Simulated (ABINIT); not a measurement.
# Phonon calculation of SrPb (part 1 of 2)

The run: phonon calculation of SrPb (Cmcm, 4 atoms in the cell). Method and program: Kohn-Sham DFT of a periodic cell, LDA, HGH LDA, no spin polarisation (ABINIT 10.8.3).

The structure derives from an entry of the Crystallography Open Database.

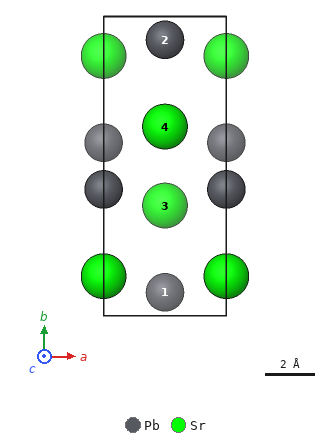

The structure (spheres-only view of the cell 2 times as large as that of the calculation, set on its symmetry axes, along the c axis; atoms are numbered from 1 in the order of the input). An atom can appear more than once, as a periodic image.

Input file
```
# Datasets
ndtset 2

# Pseudopotentials
pp_dirpath "./"
pseudos "Pb.hgh, Sr.hgh"

# Structure
acell 12.4905473406 12.4905473406 8.7834470273
rprim
     0.3795928807    -0.9251536331     0.0000000000
     0.3795928807     0.9251536331     0.0000000000
     0.0000000000     0.0000000000     1.0000000000
ntypat 2
znucl 82 38
natom 4
typat 1 1 2 2
chkprim 0
chksymtnons 0
tolsym 1.0e-6
xred
   0.4220000000   0.5780000000            1/4
   0.5780000000   0.4220000000            3/4
   0.1320000000   0.8680000000            1/4
   0.8680000000   0.1320000000            3/4

# Plane-wave basis
ecut 14.0

# k points
ngkpt 8 8 8
nshiftk 1
shiftk 0.0 0.0 0.0

# Exchange and correlation
ixc 7

# Bands and occupations
nband 14
occopt 3
tsmear 0.136 eV

# SCF cycle
nstep 80

# Output
prteig 0
prtebands 0
prtwf 0
prtden 0
prtpot 0

# Dataset 1: ground state
kptopt1 1
tolvrs1 1.0e-15
prtwf1 1
tolwfr1 1.0e-14
nbdbuf1 4
nline1 6

# Dataset 2: response at q = 0 to atomic displacements
rfphon2 1
rfatpol2 1 4
rfdir2 1 1 1
getwfk2 1
kptopt2 2
nqpt2 1
qpt2 0.0 0.0 0.0
tolvrs2 1.0e-9
```

File mrgddb.in
```
merged_DDB
SrPb
2
runo_DS1_DDB
runo_DS2_DDB
```

File anaddb.abi
```
ddb_filepath "merged_DDB"
output_file "anaddb.abo"
outdata_prefix "ana"
asr 2
chneut 0
dipdip 0
dieflag 0
enunit 0
eivec 0
nph1l 1
qph1l 0.0 0.0 0.0 1.0
```

Launched with:
```bash
abinit run.abi > log 2>&1
mrgddb < mrgddb.in > mrgddb.log 2>&1
anaddb anaddb.abi > anaddb.log 2>&1
```

Log
```
.Version 10.8.3 of ABINIT
 DATASET    1 : space group Cm c m (# 63); Bravais oC (1-face-center ortho.)
================================================================================
 Values of the parameters that define the memory need for DATASET  1.
     intxc =       0    ionmov =       0      iscf =       7    lmnmax =       6
     lnmax =       6     mgfft =      45  mpssoang =       3    mqgrid =    3001
     natom =       4  nloc_mem =       1    nspden =       1   nspinor =       1
    nsppol =       1      nsym =       8    n1xccc =       0    ntypat =       2
    occopt =       3   xclevel =       1
       mpw =        2436          nfft =       60750          nkpt =         105
================================================================================
================================================================================

 DATASET    2 : space group Cm c m (# 63); Bravais oC (1-face-center ortho.)
================================================================================
 Values of the parameters that define the memory need for DATASET  2 (RF).
     intxc =       0      iscf =       7    lmnmax =       6     lnmax =       6
     mgfft =      45  mpssoang =       3    mqgrid =    3001     natom =       4
  nloc_mem =       1    nspden =       1   nspinor =       1    nsppol =       1
      nsym =       8    n1xccc =       0    ntypat =       2    occopt =       3
   xclevel =       1
      nfft =       60750          nkpt =         260
================================================================================
================================================================================

--------------------------------------------------------------------------------
------------- Echo of variables that govern the present computation ------------
--------------------------------------------------------------------------------
 -outvars: echo values of preprocessed input variables --------
            acell      1.2490547341E+01  1.2490547341E+01  8.7834470273E+00 Bohr
              amu      2.07200000E+02  8.76200000E+01
          chkprim           0
      chksymtnons           0
             ecut      1.40000000E+01 Hartree
           getwfk1          0
           getwfk2          1
                       outvar_i_n : Printing only first  50 k-points.
              ixc           7
           jdtset        1    2
                       outvar_i_n : Printing only first  50 k-points.
           kptopt1          1
           kptopt2          2
         kptrlatt        8    0    0      0    8    0      0    0    8
          kptrlen      7.02675762E+01
            natom           4
            nband1         14
            nband2         14
           nbdbuf1          4
           nbdbuf2          2
           ndtset           2
            ngfft          45      45      30
             nkpt1        105
             nkpt2        260
            nline1          6
            nline2          4
             nqpt1          0
             nqpt2          1
            nstep          80
             nsym           8
           ntypat           2
                       prtocc : prtvol=0, do not print more k-points.
                       prtocc : prtvol=0, do not print more k-points.
           occopt           3
        optdriver1          0
        optdriver2          1
           prtden           0
        prtebands           0
           prteig           0
            prtwf1          1
            prtwf2          0
           rfphon1          0
           rfphon2          1
            rprim      3.7959288070E-01 -9.2515363310E-01  0.0000000000E+00
                       3.7959288070E-01  9.2515363310E-01  0.0000000000E+00
                       0.0000000000E+00  0.0000000000E+00  1.0000000000E+00
          spgroup          63
           tolsym      1.00000000E-06
           tolvrs1     1.00000000E-15
           tolvrs2     1.00000000E-09
           tolwfr1     1.00000000E-14
           tolwfr2     0.00000000E+00
           tsmear      4.99790782E-03 Hartree
            typat      1  1  2  2
                       outvars : Printing only first  50 k-points.
           xangst      2.5089999982E+00  9.5393999931E-01  1.1619999992E+00
                       2.5089999982E+00 -9.5393999931E-01  3.4859999977E+00
                       2.5089999982E+00  4.5006399967E+00  1.1619999992E+00
                       2.5089999982E+00 -4.5006399967E+00  3.4859999977E+00
            xcart      4.7413228465E+00  1.8026853392E+00  2.1958617568E+00
                       4.7413228465E+00 -1.8026853392E+00  6.5875852705E+00
                       4.7413228465E+00  8.5049769852E+00  2.1958617568E+00
                       4.7413228465E+00 -8.5049769852E+00  6.5875852705E+00
             xred      4.2200000000E-01  5.7800000000E-01  2.5000000000E-01
                       5.7800000000E-01  4.2200000000E-01  7.5000000000E-01
                       1.3200000000E-01  8.6800000000E-01  2.5000000000E-01
                       8.6800000000E-01  1.3200000000E-01  7.5000000000E-01
            znucl       82.00000   38.00000

================================================================================

 chkinp: Checking input parameters for consistency, jdtset=   1.

 chkinp: Checking input parameters for consistency, jdtset=   2.

================================================================================
== DATASET  1 ==================================================================

--- !DatasetInfo
iteration_state: {dtset: 1, }
dimensions: {natom: 4, nkpt: 105, mband: 14, nsppol: 1, nspinor: 1, nspden: 1, mpw: 2436, }
cutoff_energies: {ecut:  14.0, pawecutdg:  -1.0, }
electrons: {nelect:   1.20000000E+01, charge:   0.00000000E+00, occopt:   3.00000000E+00, tsmear:   4.99790782E-03, }
meta: {optdriver: 0, ionmov: 0, optcell: 0, iscf: 7, paral_kgb: 0, }
...

 Exchange-correlation functional for the present dataset will be:
  LDA: Perdew-Wang 92 LSD fit to Ceperley-Alder data - ixc=7
  J.P.Perdew and Y.Wang, PRB 45, 13244 (1992)

 Real(R)+Recip(G) space primitive vectors, cartesian coordinates (Bohr,Bohr^-1):
 R(1)=  4.7413228-11.5556753  0.0000000  G(1)=  0.1054558 -0.0432688  0.0000000
 R(2)=  4.7413228 11.5556753  0.0000000  G(2)=  0.1054558  0.0432688  0.0000000
 R(3)=  0.0000000  0.0000000  8.7834470  G(3)=  0.0000000  0.0000000  0.1138505
 Unit cell volume ucvol=  9.6247584E+02 bohr^3
 Angles (23,13,12)=  9.00000000E+01  9.00000000E+01  1.35383066E+02 degrees

 getcut: wavevector=  0.0000  0.0000  0.0000  ngfft=  45  45  30
         ecut(hartree)=     14.000   => boxcut(ratio)=   2.02781

--- Pseudopotential description ------------------------------------------------
- pspini: atom type   1  psp file is ./Pb.hgh
  82.00000   4.00000     10605                znucl, zion, pspdat
    3    1    2    0      2001   0.00000      pspcod,pspxc,lmax,lloc,mmax,r2well

 pspatm : COMMENT -
  the projectors are not normalized,
  so that the KB energies are not consistent with
  definition in PRB44, 8503 (1991).
  However, this does not influence the results obtained hereafter.

- pspini: atom type   2  psp file is ./Sr.hgh
  38.00000   2.00000     10605                znucl, zion, pspdat
    3    1    2    0      2001   0.00000      pspcod,pspxc,lmax,lloc,mmax,r2well

 pspatm : COMMENT -
  the projectors are not normalized,
  so that the KB energies are not consistent with
  definition in PRB44, 8503 (1991).
  However, this does not influence the results obtained hereafter.

   7.98772278E+02                                ecore*ucvol(ha*bohr**3)
--------------------------------------------------------------------------------

================================================================================

--- !BeginCycle
iteration_state: {dtset: 1, }
solver: {iscf: 7, nstep: 80, nline: 6, wfoptalg: 0, }
tolerances: {tolwfr: 1.00E-14, tolvrs: 1.00E-15, }
...

     iter   Etot(hartree)      deltaE(h)  residm     vres2
 ETOT  1  -8.7622903075548    -8.762E+00 3.319E-03 9.320E+01
 ETOT  2  -8.7810494117388    -1.876E-02 5.672E-06 8.313E+00
 ETOT  3  -8.7823506621343    -1.301E-03 1.203E-05 1.528E-01
 ETOT  4  -8.7823762334304    -2.557E-05 3.549E-07 3.342E-03
 ETOT  5  -8.7823767764202    -5.430E-07 1.084E-08 1.675E-05
 ETOT  6  -8.7823767798869    -3.467E-09 1.769E-10 1.050E-06
 ETOT  7  -8.7823767800550    -1.681E-10 7.067E-12 3.223E-08
 ETOT  8  -8.7823767800605    -5.462E-12 2.132E-13 7.408E-10
 ETOT  9  -8.7823767800606    -5.862E-14 9.980E-15 1.294E-11
 ETOT 10  -8.7823767800606     0.000E+00 9.976E-15 7.085E-13
 ETOT 11  -8.7823767800606    -8.882E-15 9.978E-15 1.254E-14
 ETOT 12  -8.7823767800605     8.349E-14 9.984E-15 6.119E-16

 At SCF step   12  max residual=  9.98E-15 < tolwfr=  1.00E-14 AND vres2   =  6.12E-16 < tolvrs=  1.00E-15 =>converged.

 Cartesian components of stress tensor (hartree/bohr^3)
  sigma(1 1)=  1.17337512E-04  sigma(3 2)=  0.00000000E+00
  sigma(2 2)=  1.03732971E-04  sigma(3 1)=  0.00000000E+00
  sigma(3 3)=  1.15970256E-04  sigma(2 1)=  0.00000000E+00

--- !ResultsGS
iteration_state: {dtset: 1, }
comment   : Summary of ground state results
lattice_vectors:
- [  4.7413228, -11.5556753,   0.0000000, ]
- [  4.7413228,  11.5556753,   0.0000000, ]
- [  0.0000000,   0.0000000,   8.7834470, ]
lattice_lengths: [  12.49055,   12.49055,    8.78345, ]
lattice_angles: [ 90.000,  90.000, 135.383, ] # degrees, (23, 13, 12)
lattice_volume:   9.6247584E+02
convergence: {deltae:  8.349E-14, res2:  6.119E-16, residm:  9.984E-15, diffor: null, }
etotal    :  -8.78237678E+00
entropy   :   0.00000000E+00
fermie    :   6.05219843E-02
cartesian_stress_tensor: # hartree/bohr^3
- [  1.17337512E-04,   0.00000000E+00,   0.00000000E+00, ]
- [  0.00000000E+00,   1.03732971E-04,   0.00000000E+00, ]
- [  0.00000000E+00,   0.00000000E+00,   1.15970256E-04, ]
pressure_GPa:  -3.3054E+00
xred      :
- [  4.2200E-01,   5.7800E-01,   2.5000E-01, Pb]
- [  5.7800E-01,   4.2200E-01,   7.5000E-01, Pb]
- [  1.3200E-01,   8.6800E-01,   2.5000E-01, Sr]
- [  8.6800E-01,   1.3200E-01,   7.5000E-01, Sr]
cartesian_forces: # hartree/bohr
- [ -2.05804438E-19,   6.87614156E-03,  -0.00000000E+00, ]
- [  2.05804438E-19,  -6.87614156E-03,  -0.00000000E+00, ]
- [ -1.30766601E-20,   7.90752631E-04,  -0.00000000E+00, ]
- [  1.30766601E-20,  -7.90752631E-04,  -0.00000000E+00, ]
force_length_stats: {min:   7.90752631E-04, max:   6.87614156E-03, mean:   3.83344709E-03, }
...

 Integrated electronic density in atomic spheres:
 ------------------------------------------------
 Atom  Sphere_radius  Integrated_density
    1        2.00000          1.05537003
    2        2.00000          1.05537003
    3        2.00000          0.15133067
    4        2.00000          0.15133067
================================================================================

 ----iterations are completed or convergence reached----

 Mean square residual over all n,k,spin=   52.136E-16; max=  99.840E-16
 reduced coordinates (array xred) for    4 atoms
       0.422000000000      0.578000000000      0.250000000000
       0.578000000000      0.422000000000      0.750000000000
       0.132000000000      0.868000000000      0.250000000000
       0.868000000000      0.132000000000      0.750000000000
 rms dE/dt=  4.6178E-02; max dE/dt=  7.9458E-02; dE/dt below (all hartree)
    1       0.079458458820     -0.079458458820      0.000000000000
    2      -0.079458458820      0.079458458820      0.000000000000
    3       0.009137680604     -0.009137680604      0.000000000000
    4      -0.009137680604      0.009137680604      0.000000000000

 cartesian coordinates (angstrom) at end:
    1      2.50899999821956     0.95393999930967     1.16199999921690
    2      2.50899999821956    -0.95393999930967     3.48599999765070
    3      2.50899999821956     4.50063999674304     1.16199999921690
    4      2.50899999821956    -4.50063999674304     3.48599999765070

 cartesian forces (hartree/bohr) at end:
    1     -0.00000000000000     0.00687614155729    -0.00000000000000
    2      0.00000000000000    -0.00687614155729    -0.00000000000000
    3     -0.00000000000000     0.00079075263067    -0.00000000000000
    4      0.00000000000000    -0.00079075263067    -0.00000000000000
 frms,max,avg= 2.8256743E-03 6.8761416E-03   0.000E+00  0.000E+00  0.000E+00 h/b

 cartesian forces (eV/Angstrom) at end:
    1     -0.00000000000000     0.35358541537526    -0.00000000000000
    2      0.00000000000000    -0.35358541537526    -0.00000000000000
    3     -0.00000000000000     0.04066213515922    -0.00000000000000
    4      0.00000000000000    -0.04066213515922    -0.00000000000000
 frms,max,avg= 1.4530202E-01 3.5358542E-01   0.000E+00  0.000E+00  0.000E+00 e/A
 length scales= 12.490547340600 12.490547340600  8.783447027300 bohr
              =  6.609712999866  6.609712999866  4.647999996868 angstroms
 Fermi (or HOMO) energy (hartree) =   0.06052   Average Vxc (hartree)=  -0.25798
 Eigenvalues (hartree) for nkpt= 105  k points:
 kpt#   1, nband= 14, wtk=  0.00195, kpt=  0.0000  0.0000  0.0000 (reduced coord)
  -0.31555   -0.19346   -0.01492    0.01145    0.01983    0.06004    0.09299    0.09645
   0.12910    0.13522    0.16671    0.16870    0.16921    0.17873
      occupation numbers for kpt#   1
   2.00000    2.00000    2.00000    1.99989    1.99942    1.04789    0.00301    0.00151
   0.00000    0.00000    0.00000    0.00000    0.00000    0.00000
 prteigrs : prtvol=0 or 1, do not print more k-points.

--- !EnergyTerms
iteration_state     : {dtset: 1, }
comment             : Components of total free energy in Hartree
kinetic             :  3.40094140346310E+00
hartree             :  1.04293075479201E+00
xc                  : -2.80741305335274E+00
Ewald energy        : -8.39133240093800E+00
psp_core            :  8.29914103268216E-01
local_psp           : -2.98027388938655E+00
non_local_psp       :  1.26901749445621E-01
internal            : -8.77833133270835E+00
'-kT*entropy'       : -4.04544735213930E-03
total_energy        : -8.78237678006049E+00
total_energy_eV     : -2.38980646719961E+02
band_energy         : -1.02305064850218E+00
...

 Cartesian components of stress tensor (hartree/bohr^3)
  sigma(1 1)=  1.17337512E-04  sigma(3 2)=  0.00000000E+00
  sigma(2 2)=  1.03732971E-04  sigma(3 1)=  0.00000000E+00
  sigma(3 3)=  1.15970256E-04  sigma(2 1)=  0.00000000E+00

-Cartesian components of stress tensor (GPa)         [Pressure= -3.3054E+00 GPa]
- sigma(1 1)=  3.45218880E+00  sigma(3 2)=  0.00000000E+00
- sigma(2 2)=  3.05192938E+00  sigma(3 1)=  0.00000000E+00
- sigma(3 3)=  3.41196274E+00  sigma(2 1)=  0.00000000E+00

================================================================================
== DATASET  2 ==================================================================

--- !DatasetInfo
iteration_state: {dtset: 2, }
dimensions: {natom: 4, nkpt: 260, mband: 14, nsppol: 1, nspinor: 1, nspden: 1, mpw: 2436, }
cutoff_energies: {ecut:  14.0, pawecutdg:  -1.0, }
electrons: {nelect:   1.20000000E+01, charge:   0.00000000E+00, occopt:   3.00000000E+00, tsmear:   4.99790782E-03, }
meta: {optdriver: 1, rfphon: 1, }
...

 mkfilename : getwfk/=0, take file _WFK from output of DATASET   1.

 Exchange-correlation functional for the present dataset will be:
  LDA: Perdew-Wang 92 LSD fit to Ceperley-Alder data - ixc=7
  J.P.Perdew and Y.Wang, PRB 45, 13244 (1992)

 Real(R)+Recip(G) space primitive vectors, cartesian coordinates (Bohr,Bohr^-1):
 R(1)=  4.7413228-11.5556753  0.0000000  G(1)=  0.1054558 -0.0432688  0.0000000
 R(2)=  4.7413228 11.5556753  0.0000000  G(2)=  0.1054558  0.0432688  0.0000000
 R(3)=  0.0000000  0.0000000  8.7834470  G(3)=  0.0000000  0.0000000  0.1138505
 Unit cell volume ucvol=  9.6247584E+02 bohr^3
 Angles (23,13,12)=  9.00000000E+01  9.00000000E+01  1.35383066E+02 degrees
 setup1 : take into account q-point for computing boxcut.

 getcut: wavevector=  0.0000  0.0000  0.0000  ngfft=  45  45  30
         ecut(hartree)=     14.000   => boxcut(ratio)=   2.02781
```

Timing: the LDA phonon run behind this needed 16 min of wall time on one thread of Arm Neoverse V1. The host was shared with other jobs, which can slow a run.
